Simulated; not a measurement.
# P interstitial in AlP: how the atoms around it move

A P interstitial in AlP, a crystal with space group F4̄3m: charge state +1, in a supercell of 55 atoms. The atoms were relaxed with r²SCAN.

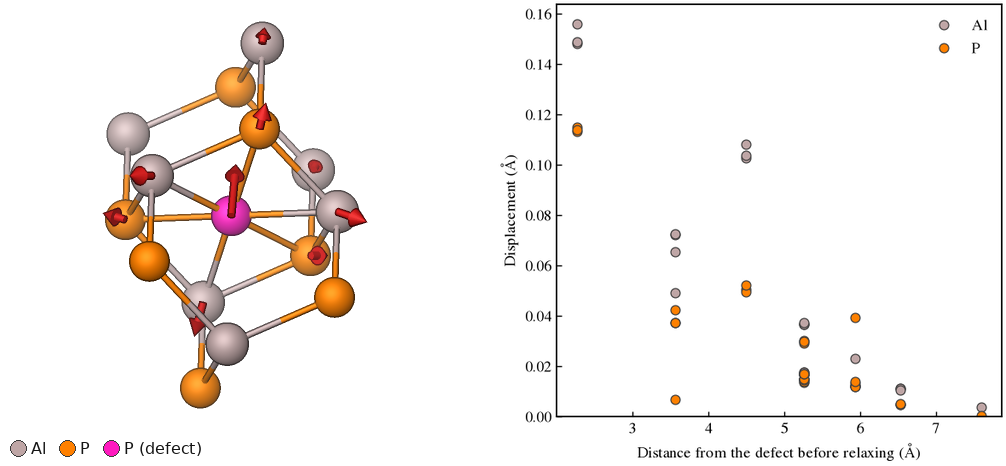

Left: the surroundings of the defect before relaxing, with arrows 5 times as long as the displacements. Right: how far each other atom moves.

The nearest neighbours of the P atom are three P and three Al. Their distance from it grows from 2.27 to 2.41 Å on average. They don't all do so alike: afterwards they lie between 2.33 and 2.49 Å away. P itself leaves the site's centre by 0.28 Å. The largest displacement of another atom is 0.16 Å; beyond 5.8 Å, half the shortest distance between a defect and its periodic image, no atom moves by more than 0.04 Å.

Run time: 5.3 min on 4 threads of Arm Neoverse V1, shared host (relaxation of atoms, r2SCAN, Al27P28, 55 atoms, charge +1, k-mesh 2×2×2, cutoff 500 eV).
